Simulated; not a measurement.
**Sn: response to strain**

Sn is deformed so: z strained by +1.5 % at fixed volume. What stress and forces result, by LAPW, PAW and all-electron datasets made for the crystal?

Program: an electronic-structure code. Level of theory: DFT PBE, scalar-relativistic. These are calculated values, not measurements.

**1. Starting point**

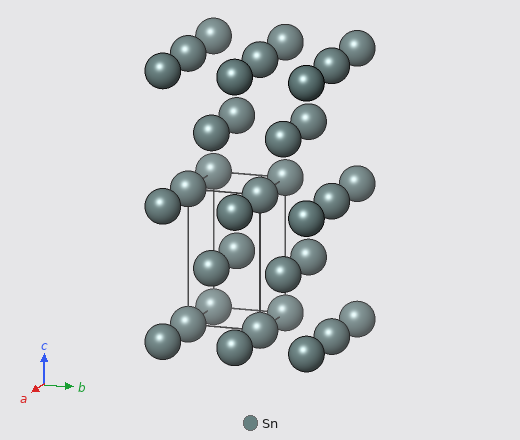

The starting structure, seen slightly off an axis (tin teal). 2×2×2 cells are drawn. Atoms on the faces are drawn again on the opposite ones. The cell drawn here is the conventional one.

Coordinates:

```
Sn
1.0
    -1.59075    1.59075    2.91565
     1.59075   -1.59075    2.91565
     1.59075    1.59075   -2.91565
Sn
1
Direct
  0.00000 0.00000 0.00000
```

**2. After the deformation**

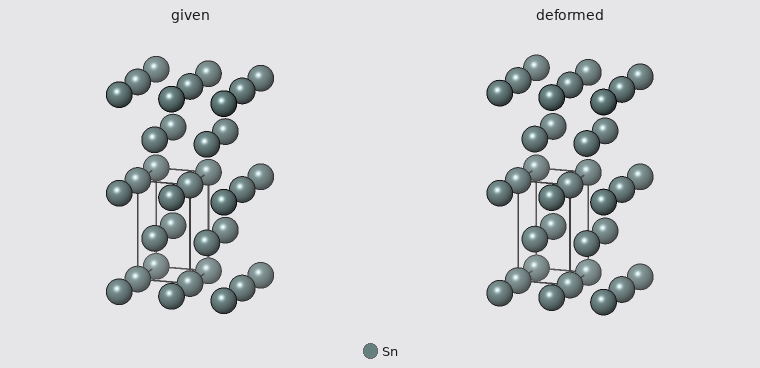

Given and deformed, at one scale.

Space group I4/mmm before, I4/mmm after.

**3. LAPW, all electrons**

File input.yaml:

```yaml
crystal:
  lattice:
    - [-1.5789519386, 1.5789519386, 2.95938475]
    - [1.5789519386, -1.5789519386, 2.95938475]
    - [1.5789519386, 1.5789519386, -2.95938475]
  atoms:
    - { symbol: Sn, position: [0.0, 0.0, 0.0] }
kpoints:
  mp_grid: { grid: [18, 18, 18] }
scf:
  occupations: { method: fermi_dirac, width: 0.03 }
hamiltonian:
  xc: pbe
  pseudopotentials: { kind: all_electron, lapw: { basis_error: 0.001 } }
output:
  forces: true
  stress: true
  eigenvalues: true
```

On the command line:

```sh
$ dft run input.yaml --threads 1 --pin off --max-ram 2048MiB --backend cpu --events-out ev --progress --plain --runs-dir out
```

The log of the run (excerpt; [...] marks lines left out):

```text
LAPW: plane waves up to 7.046 Å⁻¹, error target 1.0e-3 eV per atom; small_component_spin mean_spin; Sn in spheres of 1.579 Å, 22 of its electrons in bands, Dirac shells []
[...]
Pseudopotentials: kind: all_electron
Pseudopotential: Sn, LAPW, valence charge 22, Koelling and Harmon's equation, gaussian nucleus
Functional definition: PBE
[...]
Crystal: 1 atoms, lattice volume = 29.512 Å³
Basis set: ecut = 189.16867988554037 eV, 179 PW (Γ), FFT grids on a1+a3, a2+a3, a3, exchange–correlation at level 2
Bands: 15, of which v1, the nominal top of the filled ones, is band 11 counted from 1 (10 counted from 0)
Symmetry: 16 space group operations
Space group: I4/mmm (ITA 139), of the structure as read, at distance tolerance 3.1e-5 Å
k-points: 480 of 5832
[...]
SCF iter   1: F=—  HF=-168089.334832 eV  |F-HF|=—  |Δ(HF+E_count)|=         —  Δρ=7.55e-3  dr2=1.58e-2  ethr=7.16e-5  ⟨swp⟩=3.1  Hψ=50501  notcnv=0
[...]
SCF iter   7: F=-168089.322353 eV  HF=-168089.322353 eV  |F-HF|=1.24e-8  |Δ(HF+E_count)|=   3.08e-7  Δρ=1.40e-5  dr2=9.10e-8  ethr=5.34e-9  ⟨swp⟩=2.4  Hψ=20935  notcnv=0
[...]
SCF converged after 7 iterations
Free energy (F): -168089.322353 eV
[...]
E sigma→0 (E₀):  -168089.321486 eV
Entropy (-TS):   -0.001734 eV (-1.734 meV/atom)
Fermi energy:    12.420255 eV
[...]
--- Forces (eV/Å), atoms counted from 1 ---
  atom   1  Sn     0.00000000     0.00000000     0.00000000
[...]
--- Stress (GPa, compression-positive) ---
       -0.298043      -0.000000      -0.000000
       -0.000000      -0.298043      -0.000000
       -0.000000      -0.000000      -3.758131
  P = ⅓ Tr σ = -1.4514 GPa (-14.514 kbar)
--- Band table (eV; the first three rows and the last of 480) ---
  k-point 0: bands = ["-117.0841", "-72.8887", "-72.8535", "-72.8535", "-9.2586", "-9.1697", "-9.0701", "-9.0701", "-8.9838", "1.8145", "17.8559", "19.7257", "19.7257", "22.4552", "23.4403"]
[...]
```

Wall time 16 s (1 thread of Intel Xeon 6975P-C (Granite Rapids), shared host); peak memory 0.56 GiB.

Result: pressure -1.45 GPa; no gap.

**4. PAW with frozen cores**

Edit input.yaml of step 3 so:

```diff
@@ -13,3 +13,3 @@
   xc: pbe
-  pseudopotentials: { kind: all_electron, lapw: { basis_error: 0.001 } }
+  pseudopotentials: { kind: paw }
 output:
@@ -18 +18,2 @@
   eigenvalues: true
+  efg: { contact_densities: true }
```

On the command line:

```sh
$ dft run input.yaml --threads 1 --pin off --max-ram 2048MiB --backend cpu --events-out ev --progress --plain --runs-dir out
```

The log of the run (excerpt; [...] marks lines left out):

```text
Sn: output.efg is read without spin–orbit coupling, which moves field gradients at and beside such atoms by some per cent and up to a factor of two; PAW files take it under magnetization.noncollinear and magnetization.spin_orbit
[...]
Pseudopotentials: kind: paw
Pseudopotential: Sn, paw, valence charge 14, recommended cutoff 420 eV (normal)
[... 1 set-up line as earlier in the session ...]
[...]
Crystal: 1 atoms, lattice volume = 29.512 Å³
Basis set: ecut = 420 eV, 581 PW (Γ), exchange–correlation on 50×50×50 points (8 copies of the dense FFT grid, shifted against one another)
Bands: 11, of which v1, the nominal top of the filled ones, is band 7 counted from 1 (6 counted from 0)
[... 2 set-up lines as earlier in the session ...]
k-points: 480 of 5832
[...]
SCF converged after 6 iterations
Free energy (F): -6024.099607 eV
[...]
E sigma→0 (E₀):  -6024.098739 eV
Entropy (-TS):   -0.001735 eV (-1.735 meV/atom)
Fermi energy:    9.716058 eV
[...]
--- Forces (eV/Å), atoms counted from 1 ---
  atom   1  Sn     0.00000000    -0.00000000    -0.00000000
[...]
--- Stress (GPa, compression-positive) ---
       -0.299024      -0.000000      -0.000000
       -0.000000      -0.299024       0.000000
       -0.000000       0.000000      -3.760176
  P = ⅓ Tr σ = -1.4527 GPa (-14.527 kbar)
--- PAW observables at the nuclei: V_zz in 10²¹ V/m², potentials from the cell's mean, atoms counted from 1 ---
  atom   1  Sn V_zz =    +9.543842   η = 0.0000   by run symmetry: allowed
            electrostatic potential = -8173.150679 V   contact ρ = 1236435.366762 e/Å³
--- Band table (eV; the first three rows and the last of 480) ---
  k-point 0: bands = ["-11.9593", "-11.8742", "-11.7737", "-11.7737", "-11.6843", "-0.8899", "15.1513", "17.0230", "17.0230", "19.7517", "20.7377"]
[...]
```

It took 5 s on 1 thread of Intel Xeon 6975P-C (Granite Rapids), shared host; peak memory 0.51 GiB.

Result: pressure -1.45 GPa; no gap; Vzz Sn 9.54 (η = 0.00) (10²¹ V/m²).

**5. Datasets made for this crystal**

Edit input.yaml of step 4 so:

```diff
@@ -13,3 +13,3 @@
   xc: pbe
-  pseudopotentials: { kind: paw }
+  pseudopotentials: { kind: all_electron, datasets: crystal }
 output:
```

On the command line:

```sh
$ dft run input.yaml --threads 1 --pin off --max-ram 2048MiB --backend cpu --events-out ev --progress --plain --runs-dir out
```

The log of the run (excerpt; [...] marks lines left out):

```text
[...]
Sn: output.efg is read without spin–orbit coupling, which moves field gradients at and beside such atoms by some per cent and up to a factor of two; PAW files take it under magnetization.noncollinear and magnetization.spin_orbit
[...]
[... 1 set-up line as earlier in the session ...]
Pseudopotential: Sn, paw, valence charge 14, recommended cutoff 240 eV (normal), Koelling and Harmon's equation, gaussian nucleus
[... 1 set-up line as earlier in the session ...]
[...]
Crystal: 1 atoms, lattice volume = 29.512 Å³
Basis set: ecut = 240 eV, 251 PW (Γ), exchange–correlation on 40×40×40 points (8 copies of the dense FFT grid, shifted against one another)
Bands: 11, of which v1, the nominal top of the filled ones, is band 7 counted from 1 (6 counted from 0)
[... 2 set-up lines as earlier in the session ...]
k-points: 480 of 5832
[...]
In the spheres:  the bands' charges fall short by 8.6e-7 e at most (sound up to 1e-3)
Fermi energy:    12.420205 eV
[...]
  The terms above E_closure are by the made datasets' own strengths, without shells solved beside the bands.
--- Forces (eV/Å), atoms counted from 1 ---
  atom   1  Sn     0.00000000    -0.00000000    -0.00000000
[...]
--- Stress (GPa, compression-positive) ---
       -0.298531      -0.000000      -0.000000
       -0.000000      -0.298531       0.000000
       -0.000000       0.000000      -3.760066
  P = ⅓ Tr σ = -1.4524 GPa (-14.524 kbar)
--- PAW observables at the nuclei: V_zz in 10²¹ V/m², potentials from the cell's mean, atoms counted from 1 ---
  atom   1  Sn V_zz =    +9.714493   η = 0.0000   by run symmetry: allowed
            electrostatic potential = -8173.119416 V   contact ρ = 1236347.489997 e/Å³
--- Band table (eV; the first three rows and the last of 480) ---
  k-point 0: bands = ["-9.2593", "-9.1692", "-9.0700", "-9.0700", "-8.9845", "1.8144", "17.8561", "19.7256", "19.7256", "22.4551"]
[...]
```

Run time: 14 s. Hardware: 1 thread of Intel Xeon 6975P-C (Granite Rapids), shared host; peak memory 0.6 GiB.

Read from it: pressure -1.45 GPa; no gap; Vzz Sn 9.71 (η = 0.00) (10²¹ V/m²).

**6. Stress and forces compared**

Stress (GPa, compression positive):

| method | xx | yy | zz | yz | xz | xy |
| --- | --- | --- | --- | --- | --- | --- |
| LAPW | -0.30 | -0.30 | -3.76 | 0.00 | 0.00 | 0.00 |
| PAW | -0.30 | -0.30 | -3.76 | 0.00 | 0.00 | 0.00 |
| crystal datasets | -0.30 | -0.30 | -3.76 | 0.00 | 0.00 | 0.00 |

| method | pressure (GPa) | Vzz Sn (10²¹ V/m²) | SCF cycles, by the record's count | time |
| --- | --- | --- | --- | --- |
| LAPW | -1.45 | – | 7 | 16 s |
| PAW | -1.45 | 9.54 | 6 | 5 s |
| crystal datasets | -1.45 | 9.71 | 9 | 14 s |

**7. Outcome**

| quantity | value |
| --- | --- |
| pressure | LAPW -1.45, PAW -1.45, crystal datasets -1.45 GPa |
| largest shear or deviatoric stress (LAPW) | 2.31 GPa |

**Reading.** The largest part of the stress beyond the pressure is 2.31 GPa in size, in the zz component. No run of the undeformed cell stands beside it, so pressure and stress hold what the given cell had before the change, as far as its symmetry allows. PAW: stress within 0.01 GPa of LAPW. Crystal datasets: stress within 0.01 GPa of LAPW.
